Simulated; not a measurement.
# Electron bands of ZrPt₃

ZrPt₃ in the cubic space group Pm3̄m, with a = 3.990 Å. The bands below were calculated with the r²SCAN functional (a plane-wave cutoff of 500 eV and 8 × 8 × 8 k-points). Dots are the computed points. Zero is the Fermi level.

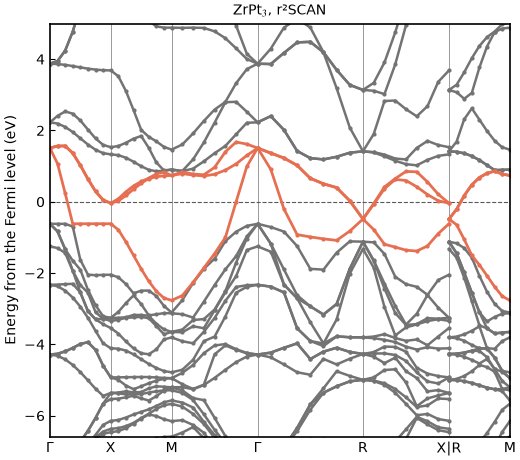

Three bands cross the Fermi level on these lines, so there is no gap. The lowest of them runs from −2.77 eV at M to 1.51 eV at Γ. Another, higher up, runs from −0.48 eV at R to 1.56 eV between Γ and X (about 25 % of the way from Γ). No spin–orbit coupling is included, which for Pt changes the bands noticeably.

The run (SCF, states at listed k-points, bands and DOS, r2SCAN, ZrPt3, 4 atoms, k-mesh 8×8×8, cutoff 500 eV, dense mesh 12×12×12) took 23 s on 4 threads of AMD EPYC 7R43 (Zen 3), shared host.
